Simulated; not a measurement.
# VRu (Pm-3m): following an unstable mode

Which phase does VRu (Pm-3m) fall into along its unstable mode, and how much energy does it gain?

Calculated with an electronic-structure code; DFT PBEsol, scalar-relativistic, plane waves, PAW; PAW set soft_1.

### Step 1. The structure

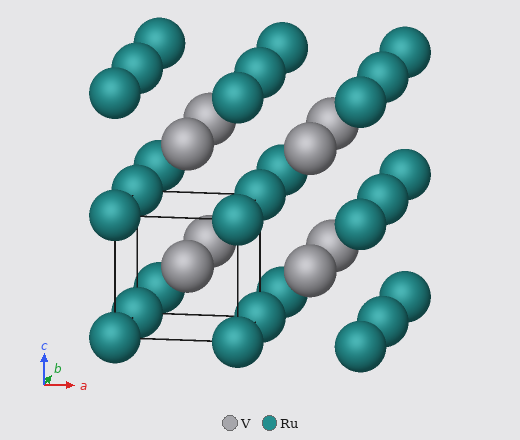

The starting structure, seen slightly off an axis (vanadium grey, ruthenium teal). 2×2×2 cells are drawn. Some periodic images of atoms are drawn too.

### Step 2. The dispersion

The cell comes from relaxations at this level that are not shown. Stability and thermal properties need the whole zone. Linear response on a 4×4×4 q mesh gives force constants as far as a supercell of that size would.

File input.yaml:

```yaml
crystal:
  lattice:
    - [2.9712170202, 0.0, 0.0]
    - [0.0, 2.9712170202, 0.0]
    - [0.0, 0.0, 2.9712170202]
  atoms:
    - { symbol: V, position: [0.5, 0.5, 0.5] }
    - { symbol: Ru, position: [0.0, 0.0, 0.0] }
kpoints:
  mp_grid: { grid: [16, 16, 16] }
hamiltonian:
  xc: pbesol
  pseudopotentials: { kind: paw, paw: { folder: soft_1 }, xc_functional: pbe }
scf:
  occupations: { method: gaussian, width: 0.15 }
output:
  eigenvalues: true
phonons:
  method: dfpt
  qmesh: [4, 4, 4]
  temperatures: { t_max: 1000, t_step: 50 }
  qpath:
    path:
      - [[0.0, 0.0, 0.0], [0.0, 0.5, 0.0], [0.5, 0.5, 0.0], [0.0, 0.0, 0.0], [0.5, 0.5, 0.5], [0.0, 0.5, 0.0]]
      - [[0.5, 0.5, 0.5], [0.5, 0.5, 0.0]]
    npoints: 10
```

Started as:

```
> dft run input.yaml --threads 4 --pin off --max-ram 10240MiB --backend cpu --events-out ev --progress --plain --runs-dir out
```

Numbers of over 12 decimals in the logs are rounded to 6 here.

Log:

```text
Engine: dft, aarch64-unknown-linux-gnu
Pseudopotentials: kind: paw
Pseudopotential: V, paw, valence charge 13, recommended cutoff 420 eV (normal), soft_1/V.paw
Pseudopotential: Ru, paw, valence charge 16, recommended cutoff 420 eV (normal), soft_1/Ru.paw
Functional definition: PBEsol
  exchange = pbesol_x
  correlation = pbesol_c
Crystal: 2 atoms, lattice volume = 26.230 Å³
Basis set: ecut = 420 eV, 485 PW (Γ), exchange–correlation on 40×40×40 points (8 copies of the dense FFT grid, shifted against one another)
Bands: 19, of which v1, the nominal top of the filled ones, is band 15 counted from 1 (14 counted from 0)
Symmetry: 48 space group operations
k-points: 165 of 4096
Non-local potential: V, projectors of the file, l = 0: 3, l = 1: 2, l = 2: 3, l = 3: 1
Non-local potential: Ru, projectors of the file, l = 0: 3, l = 1: 2, l = 2: 2, l = 3: 1
PAW form: soft (Blöchl's): semilocal exchange-correlation on the pseudo side does not see the compensation charge
PAW frozen core: V, regenerated for the run's functional, and the local potential with it (the file was generated under x = pbe(κ = 0.804, μ = 0.219515), c = pbe(β = 0.066725))
PAW frozen core: Ru, regenerated for the run's functional, and the local potential with it (the file was generated under x = pbe(κ = 0.804, μ = 0.219515), c = pbe(β = 0.066725))
PAW one-centre angular grid: V, 590 points (default); XC on 64 Gauss nodes
PAW one-centre angular grid: Ru, 590 points (default); XC on 64 Gauss nodes
Initial density: superposition of atomic densities (chi_scale 0.1, normalization cell, long waves kept (reshape's long-wave potential 0.00 eV rms))
Initial wavefunctions: pseudopotential atomic-orbital guess
Functional: x = pbesol(κ = 0.804, μ = 0.123457), c = pbesol(β = 0.046)
SCF iter   1: F=—  HF=-8707.684047 eV  |F-HF|=—  |Δ(HF+E_count)|=         —  Δρ=3.70e-1  dr2=5.68e1  ethr=3.10e-3  ⟨swp⟩=4.9  Hψ=12612  notcnv=0
preconditioner: auto → none  [metal: Δε(μ)=0.029 eV  Ē_g=4.818 eV  σ=0.150 eV  W_gap=0.11  n_scr=6 (ndim 8)  ℏωp=26.1 eV  f_vac=0.000  D(μ)=2.35/eV (n_scr^D=26)  sad-step TF]
SCF iter   2: F=—  HF=-8705.354605 eV  |F-HF|=—  |Δ(HF+E_count)|=    2.33e0  Δρ=3.17e-1  dr2=4.13e1  ethr=3.10e-3  ⟨swp⟩=2.4  Hψ=7307  notcnv=0  defer=2
SCF iter   3: F=—  HF=-8702.502394 eV  |F-HF|=—  |Δ(HF+E_count)|=    2.85e0  Δρ=5.70e-2  dr2=1.08e0  ethr=3.10e-3  ⟨swp⟩=3.0  Hψ=7144  notcnv=0  defer=2
SCF iter   4: F=—  HF=-8702.296090 eV  |F-HF|=—  |Δ(HF+E_count)|=   2.06e-1  Δρ=1.84e-2  dr2=5.68e-2  ethr=3.10e-3  ⟨swp⟩=2.7  Hψ=6544  notcnv=0  defer=2
SCF iter   5: F=—  HF=-8702.293421 eV  |F-HF|=—  |Δ(HF+E_count)|=   2.67e-3  Δρ=1.02e-2  dr2=3.71e-2  ethr=1.96e-4  ⟨swp⟩=2.0  Hψ=6286  notcnv=0  defer=1
SCF iter   6: F=—  HF=-8702.290381 eV  |F-HF|=—  |Δ(HF+E_count)|=   3.04e-3  Δρ=4.44e-3  dr2=7.69e-3  ethr=1.28e-4  ⟨swp⟩=1.0  Hψ=3141  notcnv=0  defer=1
SCF iter   7: F=—  HF=-8702.289748 eV  |F-HF|=—  |Δ(HF+E_count)|=   6.33e-4  Δρ=1.42e-3  dr2=7.82e-4  ethr=2.65e-5  ⟨swp⟩=1.0  Hψ=3135  notcnv=0  defer=1
SCF iter   8: F=—  HF=-8702.289686 eV  |F-HF|=—  |Δ(HF+E_count)|=   6.19e-5  Δρ=2.34e-4  dr2=1.91e-5  ethr=2.70e-6  ⟨swp⟩=1.1  Hψ=3147  notcnv=0  defer=1
SCF iter   9: F=—  HF=-8702.289686 eV  |F-HF|=—  |Δ(HF+E_count)|=   3.18e-7  Δρ=2.84e-5  dr2=1.43e-7  ethr=6.59e-8  ⟨swp⟩=2.1  Hψ=3792  notcnv=0  defer=1
SCF iter  10: F=—  HF=-8702.289689 eV  |F-HF|=—  |Δ(HF+E_count)|=   2.88e-6  Δρ=1.13e-5  dr2=3.53e-8  ethr=4.92e-10  ⟨swp⟩=2.4  Hψ=5271  notcnv=0  defer=2
SCF iter  11: F=—  HF=-8702.289689 eV  |F-HF|=—  |Δ(HF+E_count)|=   5.52e-9  Δρ=4.15e-7  dr2=5.94e-11  ethr=1.22e-10  ⟨swp⟩=2.3  Hψ=4262  notcnv=0  defer=2
SCF iter  12: F=-8702.289689 eV  HF=-8702.289689 eV  |F-HF|=0.00e0  |Δ(HF+E_count)|=  9.09e-12  Δρ=4.70e-8  dr2=2.29e-13  ethr=1.00e-12  ⟨swp⟩=5.2  Hψ=12282  notcnv=0
the search or the solves at the SCF's close seem to have found levels that the self-consistency loop had missed (the run counts 4). By its estimate they hold under 1e-12 electrons; where the run keeps them, the occupations were computed again with them
SCF 1 converged in 12 iterations: F = -8702.289689 eV  dr2 = 2.29e-13
  greatest PAW one-centre occupation: 1.000 electrons in one spin orbital (limit 2), on the V atom at site 0 (counted from 0), in its partial waves of l = 0
phonons: the bands overlap, so this run is a metal and interpolates without the dipole-dipole term. If the crystal is really an insulator or semiconductor, its LO-TO splitting is missing
NSCF: frozen V_eff on 165 k-points
NSCF: frozen V_eff on 405 k-points
DFPT response loops at q = (0, 0, 0) (fractional): preconditioner auto → Kerker (q_TF=auto, 2.774 Å⁻¹) (partly filled bands, converged f_vac=0.000); β = 1.00, the filter's whole step (`scf.mixing.beta` (0.50) is not read by the response loops under this deck's `scf.mixing.preconditioner`; to damp them name `kerker` or `kerker_dos`, under which they read `scf.mixing.beta`, and type it under 1.00, their step now; both keys bind the ground state too); Broyden in place of MSR1
NSCF: frozen V_eff on 2592 k-points
DFPT response loops at q = (0, 0, 0.25) (fractional): mixed as the last ones told, above
NSCF: frozen V_eff on 1458 k-points
DFPT response loops at q = (0, 0, -0.5) (fractional): mixed as the last ones told, above
NSCF: frozen V_eff on 4608 k-points
DFPT response loops at q = (0, 0.25, 0.25) (fractional): mixed as the last ones told, above
NSCF: frozen V_eff on 2592 k-points
DFPT response loops at q = (0, 0.25, -0.5) (fractional): mixed as the last ones told, above
NSCF: frozen V_eff on 1458 k-points
DFPT response loops at q = (0, -0.5, -0.5) (fractional): mixed as the last ones told, above
NSCF: frozen V_eff on 4352 k-points
DFPT response loops at q = (0.25, 0.25, 0.25) (fractional): mixed as the last ones told, above
NSCF: frozen V_eff on 4608 k-points
DFPT response loops at q = (0.25, 0.25, -0.5) (fractional): mixed as the last ones told, above
NSCF: frozen V_eff on 2592 k-points
DFPT response loops at q = (0.25, -0.5, -0.5) (fractional): mixed as the last ones told, above
NSCF: frozen V_eff on 810 k-points
DFPT response loops at q = (-0.5, -0.5, -0.5) (fractional): mixed as the last ones told, above
SCF converged after 12 iterations
Free energy (F): -8702.289689 eV
Harris-Foulkes:  -8702.289689 eV  (|F-HF|=0.00e0)
Internal energy: -8702.255113 eV  (E = F + TS)
E sigma→0 (E₀):  -8702.272401 eV
Entropy (-TS):   -0.034576 eV (-17.288 meV/atom)
Fermi energy:    21.266056 eV
--- Per-component energies (eV) ---
  E_band       = -193.712447
  E_kinetic    = 756.649519
  E_local      = -2216.770153  (includes V_loc(G=0)·N_el)
  E_nonlocal   = 496.448720
  E_hartree    = 813.983018
  E_xc         = -284.380005
  E_vxc        = -361.033742  (∫ρ·V_xc dr)
  E_paw        = -4538.194826  (= ΣΔE_a)
  E_vpaw       = -496.974446  (= ΣTr[D̂ρ^β])
  E_aug_tail   = 0.001614  (compensation charges beyond the density's cutoff)
  E_ewald      = -3730.395977
  E_core_change = 0.402976  (= ΣΔE_core)
  E_smearing   = -0.034576  (= −TS)
  E_closure    = 0.000000  (closes the sum)
  Σ components = -8702.289689   (vs F -8702.289689, Δ=0.00e0)
--- Band table (eV; the first three rows and the last of 165) ---
  k-point 0: bands = [... 11 lower, 19.0792, 19.0792, 19.0792, 21.9167, 21.9167, 23.5880, 23.5880, 23.5880]
  k-point 1: bands = [... 11 lower, 19.0675, 19.0675, 19.1103, 21.8403, 21.9446, 23.4397, 23.4397, 23.5415]
  k-point 2: bands = [... 11 lower, 19.0358, 19.0358, 19.2025, 21.6186, 22.0259, 23.0550, 23.0550, 23.4058]
  k-point 164: bands = [... 11 lower, 19.0136, 19.0136, 19.0136, 21.5618, 21.5618, 22.9113, 22.9113, 30.9428]
--- Phonons (Γ-DFPT): 2 representative perturbations + reference (Σ response iterations 6) ---
  ASR residual: 1.876e-5 → 0.000e0 eV/Å²; symmetrization residual: 1.135e-5 eV/Å²
  ASR residual per site (eV/Å²): 4.95e-6 1.88e-5
  Γ frequencies (cm⁻¹): 0.00 0.00 0.00 90.34 90.34 90.34
--- Phonons (arbitrary-q DFPT): 10 irreducible q on the 4×4×4 mesh ---
  q = [0.0000, 0.0000, 0.0000] (star 1, of the zone-centre solve; hermiticity 2.23e-5, symmetrization 1.25e-11): -0.00 0.00 0.00 90.34 90.34 90.34
  q = [0.0000, 0.0000, 0.2500] (star 6, 4 solved perturbations in 4032 linear systems a pass and spin channel, the states on 1296 of 4096 k-point pairs; hermiticity 2.33e-6, symmetrization 1.26e-12): 83.66 83.66 131.27 162.43 162.43 214.05
  q = [0.0000, 0.0000, -0.5000] (star 3, 4 solved perturbations in 2268 linear systems a pass and spin channel, the states on 729 of 4096 k-point pairs; hermiticity 2.93e-8, symmetrization 9.31e-9): 103.43 103.43 173.41 198.04 198.04 241.87
  q = [0.0000, 0.2500, 0.2500] (star 12, 4 solved perturbations in 7056 linear systems a pass and spin channel, the states on 2304 of 4096 k-point pairs; hermiticity 3.56e-6, symmetrization 4.87e-13): 33.38 78.03 100.46 144.77 216.23 223.01
  q = [0.0000, 0.2500, -0.5000] (star 12, 6 solved perturbations on 1296 of 4096 k-point pairs; hermiticity 1.82e-6, symmetrization 2.77e-7): 22.84 60.15 105.83 173.63 251.54 264.97
  q = [0.0000, -0.5000, -0.5000] (star 3, 4 solved perturbations in 2268 linear systems a pass and spin channel, the states on 729 of 4096 k-point pairs; hermiticity 2.30e-7, symmetrization 1.01e-11): 57.62 57.62 81.58 142.66 270.66 270.66
  q = [0.2500, 0.2500, 0.2500] (star 8, 2 solved perturbations on 2176 of 4096 k-point pairs; hermiticity 2.07e-6, symmetrization 3.08e-13): -72.28 87.43 87.43 220.09 220.09 222.45
  q = [0.2500, 0.2500, -0.5000] (star 12, 4 solved perturbations in 7056 linear systems a pass and spin channel, the states on 2304 of 4096 k-point pairs; hermiticity 9.96e-7, symmetrization 8.26e-8): -26.20 62.58 145.02 206.29 229.09 243.84
  q = [0.2500, -0.5000, -0.5000] (star 6, 4 solved perturbations in 4032 linear systems a pass and spin channel, the states on 1296 of 4096 k-point pairs; hermiticity 1.67e-6, symmetrization 4.72e-8): 118.62 118.62 144.93 188.46 252.29 252.29
  q = [-0.5000, -0.5000, -0.5000] (star 1, 2 solved perturbations on 405 of 4096 k-point pairs; hermiticity 4.91e-9, symmetrization 2.46e-9): 187.39 187.39 187.39 191.00 191.00 191.00
  sum rule: each row above includes the acoustic sum rule's correction from the zone centre's row sums; it moved no ω² by more than (0.22 cm⁻¹)²
  mesh force constants: q→R imaginary residual 4.65e-18; ASR residual 1.876e-5 → 0.000e0 eV/Å²; symmetrization residual 4.441e-15 eV/Å²
  interpolated dispersion: 62 rows × 6 modes
  density of states and harmonic sums: on the 24×24×24 q-mesh, interpolated from the force constants of a 4×4×4 supercell (no non-analytic term)
  largest difference from the sums on the solved wave vectors: F 1.98e-2 eV, S 2.76e-5 and C_V 7.84e-6 eV/K
  zero-point energy: 0.054475 eV/cell   skipped modes (ω ≤ 0): 105, of them read as no rigid motion or as one in doubt: 102 (2.691e-1 modes/cell left out, lowest -72.28 cm⁻¹)   left out of the sums: 4.49e-2 of the cell's modes: C_V's classical limit lies that fraction below 3 k_B per atom; for a crystal, a wire or a layer, F and S can be off by more, and a phonons.interpolated_qmesh denser along its periods is the remedy for the sampling
```

Wall time 7.6 min (4 threads of Arm Neoverse V1, shared host); peak memory 3.1 GiB; 29 min of CPU time.

The column dr2 measures how far the density is from self-consistency, as an energy; F and HF (Harris–Foulkes) agree once it is small.

This step gave:

```
volume per atom                                         : 13.12 Å³
gap on the k-mesh                                       : 0 eV
sum-rule residual before enforcement                    : 1.88e-5 eV/Å²
lowest frequency on the path                            : -72.28 cm⁻¹
point group                                             : m-3m
highest frequency on the path or at a solved wavevector : 270.7 cm⁻¹
highest optical mode at the zone centre (no LO-TO term) : 90.34 cm⁻¹
lowest optical zone-centre mode                         : 90.34 cm⁻¹
lowest mode on the q mesh (acoustic modes at Γ apart)   : -72.28 cm⁻¹
```

Frequencies (cm⁻¹) solved at each irreducible wavevector; negative means imaginary. Frequencies by wavevector, by row:

| q in reciprocal lattice units | star | mode 1 | mode 2 | mode 3 | mode 4 | mode 5 | mode 6 |
| --- | --- | --- | --- | --- | --- | --- | --- |
| 0 0 0 | 1 | 0 | 0 | 0 | 90.3 | 90.3 | 90.3 |
| 0 0 0.25 | 6 | 83.7 | 83.7 | 131.3 | 162.4 | 162.4 | 214.1 |
| 0 0 -0.5 | 3 | 103.4 | 103.4 | 173.4 | 198 | 198 | 241.9 |
| 0 0.25 0.25 | 12 | 33.4 | 78 | 100.5 | 144.8 | 216.2 | 223 |
| 0 0.25 -0.5 | 12 | 22.8 | 60.1 | 105.8 | 173.6 | 251.5 | 265 |
| 0 -0.5 -0.5 | 3 | 57.6 | 57.6 | 81.6 | 142.7 | 270.7 | 270.7 |
| 0.25 0.25 0.25 | 8 | -72.3 | 87.4 | 87.4 | 220.1 | 220.1 | 222.4 |
| 0.25 0.25 -0.5 | 12 | -26.2 | 62.6 | 145 | 206.3 | 229.1 | 243.8 |
| 0.25 -0.5 -0.5 | 6 | 118.6 | 118.6 | 144.9 | 188.5 | 252.3 | 252.3 |
| -0.5 -0.5 -0.5 | 1 | 187.4 | 187.4 | 187.4 | 191 | 191 | 191 |

Interpolated from a 4×4×4 q mesh. Phonon branches along the path, in cm⁻¹:

| point | branch 1 | branch 2 | branch 3 | branch 4 | branch 5 | branch 6 |
| --- | --- | --- | --- | --- | --- | --- |
| Γ | 0 | 0 | 0 | 90 | 90 | 90 |
| X | 103 | 103 | 173 | 198 | 198 | 242 |
| M | 58 | 58 | 82 | 143 | 271 | 271 |
| Γ | 0 | 0 | 0 | 90 | 90 | 90 |
| R | 187 | 187 | 187 | 191 | 191 | 191 |
| X | 103 | 103 | 173 | 198 | 198 | 242 |
| jump to R | 187 | 187 | 187 | 191 | 191 | 191 |
| M | 58 | 58 | 82 | 143 | 271 | 271 |

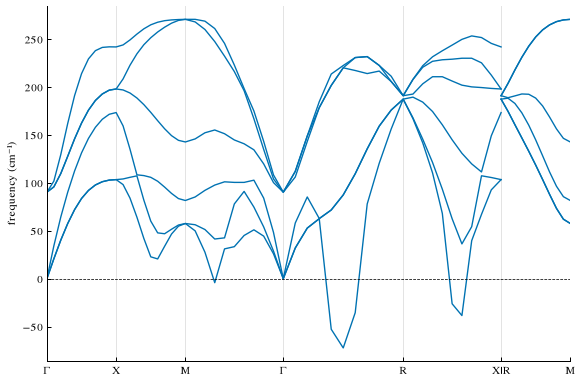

Phonon branches along the path.

Symmetry leaves 10 wavevectors to solve. The lowest mode among them, the acoustic zeros apart, lies at q = (0.25, 0.25, 0.25) and is imaginary, 72.3i cm⁻¹, so the energy falls along it.

### Step 3. The mode frozen in, largest atomic shift 0 Å

The mode followed lies at q = (0.25, 0.25, 0.25) with frequency 72.3i cm⁻¹, the softest among the wavevectors solved. At small amplitude the distorted cell has space group no. 166 by a symmetry search on the positions. The undistorted cell that holds it gives the zero of energy on the same k mesh.

System of this step: VRu. It takes space group Pm-3m (No. 221, cubic). Conventional cell: a = 2.971 Å, b = 2.971 Å, c = 2.971 Å, α = 90.00°, β = 90.00°, γ = 90.00°. Nearest to V lie 8 Ru at 2.57 Å. Nearest to Ru lie 8 V at 2.57 Å. Farther neighbours are not listed.

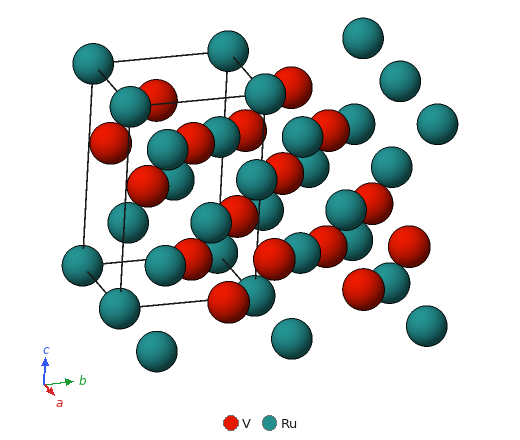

The cell of this step (vanadium red, ruthenium teal). 2×2×1 cells are drawn. Some periodic images of atoms are drawn too.

File input.yaml:

```yaml
crystal:
  lattice:
    - [-2.9712170202, 0.0, 2.9712170202]
    - [-2.9712170202, 2.9712170202, 0.0]
    - [-5.9424340403, -2.9712170202, -2.9712170202]
  atoms:
    - { symbol: V, position: [0.875, 0.875, 0.375] }
    - { symbol: V, position: [0.625, 0.625, 0.125] }
    - { symbol: V, position: [0.375, 0.375, 0.875] }
    - { symbol: V, position: [0.125, 0.125, 0.625] }
    - { symbol: Ru, position: [0.25, 0.25, 0.25] }
    - { symbol: Ru, position: [0.0, 0.0, 0.0] }
    - { symbol: Ru, position: [0.75, 0.75, 0.75] }
    - { symbol: Ru, position: [0.5, 0.5, 0.5] }
kpoints:
  mp_grid: { grid: [12, 12, 12] }
hamiltonian:
  xc: pbesol
  pseudopotentials: { kind: paw, paw: { folder: soft_1 }, xc_functional: pbe }
scf:
  occupations: { method: gaussian, width: 0.15 }
output:
  forces: true
  stress: true
  eigenvalues: true
```

Log:

```text
[...]
Crystal: 8 atoms, lattice volume = 104.921 Å³
Basis set: ecut = 420 eV, 1973 PW (Γ), exchange–correlation on 60×60×100 points (8 copies of the dense FFT grid, shifted against one another)
Bands: 70, of which v1, the nominal top of the filled ones, is band 58 counted from 1 (57 counted from 0)
Symmetry: 48 space group operations
[...]
k-points: 189 of 1728
[...]
k-point 0: bands = [... 54 lower, 19.0792, 19.0792, 21.5620, 21.5620, 21.9163, 21.9163, 21.9180, 21.9180, ... 8 higher]
  k-point 1: bands = [... 54 lower, 19.0690, 19.1017, 21.5679, 21.5679, 21.8777, 21.8777, 21.9083, 21.9083, ... 8 higher]
  k-point 2: bands = [... 54 lower, 19.0382, 19.1683, 21.5852, 21.5852, 21.8336, 21.8336, 21.8861, 21.8861, ... 8 higher]
  k-point 188: bands = [... 54 lower, 19.4407, 19.4407, 21.1163, 21.1163, 21.1539, 21.1539, 21.2687, 21.2687, ... 8 higher]
[key lines of the parts left out:]
SCF converged after 9 iterations
Free energy (F): -34809.158539 eV
Fermi energy:    21.264105 eV
P = ⅓ Tr σ = -0.0045 GPa (-0.045 kbar)
```

It took 28 s on 4 threads; peak memory 1.2 GiB.

This run has no spin polarisation, although V can carry a moment.

Numbers from this step:

| Item | Value |
| --- | --- |
| pressure | -0.004533 GPa |
| energy from the undistorted cell | 0 meV/atom |

### Step 4. The mode frozen in, largest atomic shift 0.08 Å

The atoms are moved along the unstable eigenvector, the largest shift by 0.08 Å, with the cell fixed.

input.yaml, the sections that differ from step 3:

```yaml
crystal:
  lattice:
    - [-2.9712170202, 0.0, 2.9712170202]
    - [-2.9712170202, 2.9712170202, 0.0]
    - [-5.9424340403, -2.9712170202, -2.9712170202]
  atoms:
    - { symbol: V, position: [0.8788862881, 0.8788862881, 0.3633411357] }
    - { symbol: V, position: [0.625, 0.625, 0.125] }
    - { symbol: V, position: [0.3711137119, 0.3711137119, 0.8866588643] }
    - { symbol: V, position: [0.125, 0.125, 0.625] }
    - { symbol: Ru, position: [0.2474265049, 0.2474265049, 0.2577204854] }
    - { symbol: Ru, position: [0.0025734951, 0.0025734951, -0.0077204854] }
    - { symbol: Ru, position: [0.7525734951, 0.7525734951, 0.7422795146] }
    - { symbol: Ru, position: [0.4974265049, 0.4974265049, 0.5077204854] }
# kpoints, hamiltonian, scf, output: as in step 3
```

Log:

```text
[...]
Crystal: 8 atoms, lattice volume = 104.921 Å³
Basis set: ecut = 420 eV, 1973 PW (Γ), exchange–correlation on 60×60×100 points (8 copies of the dense FFT grid, shifted against one another)
Bands: 70, of which v1, the nominal top of the filled ones, is band 58 counted from 1 (57 counted from 0)
Symmetry: 12 space group operations
[...]
k-points: 189 of 1728
[...]
k-point 0: bands = [... 54 lower, 19.1205, 19.1731, 21.5113, 21.5113, 21.8287, 21.8287, 21.8891, 21.8891, ... 8 higher]
  k-point 1: bands = [... 54 lower, 19.1104, 19.1991, 21.5138, 21.5138, 21.8189, 21.8189, 21.8494, 21.8494, ... 8 higher]
  k-point 2: bands = [... 54 lower, 19.0798, 19.2810, 21.5197, 21.5197, 21.7946, 21.7946, 21.8010, 21.8010, ... 8 higher]
  k-point 188: bands = [... 54 lower, 19.4419, 19.4520, 20.9373, 21.0148, 21.1608, 21.1794, 21.2585, 21.4154, ... 8 higher]
[key lines of the parts left out:]
SCF converged after 10 iterations
Free energy (F): -34809.165856 eV
Fermi energy:    21.226691 eV
P = ⅓ Tr σ = 0.2264 GPa (2.264 kbar)
```

Wall time 25 s (4 threads); peak memory 1.2 GiB.

This step gave:

| Quantity | Value |
| --- | --- |
| pressure | 0.2264 GPa |
| energy from the undistorted cell | -1.373 meV/atom |

The energy, extrapolated to zero smearing, is -1.37 meV/atom against the undistorted cell.

The run ends at a pressure of 0.23 GPa, with forces up to 0.15 eV/Å.

(Part 1 of 2 ends here.)

[Logs are printed without paths, hosts, clocks, repeated set-up lines and the standing remarks that a program may print on its own settings, such as how far it seeks lower states.]

[Hosts, paths, dates, database ids (printed as entryN), source tags and the programs' standing remarks are cut or masked in the printed files.]
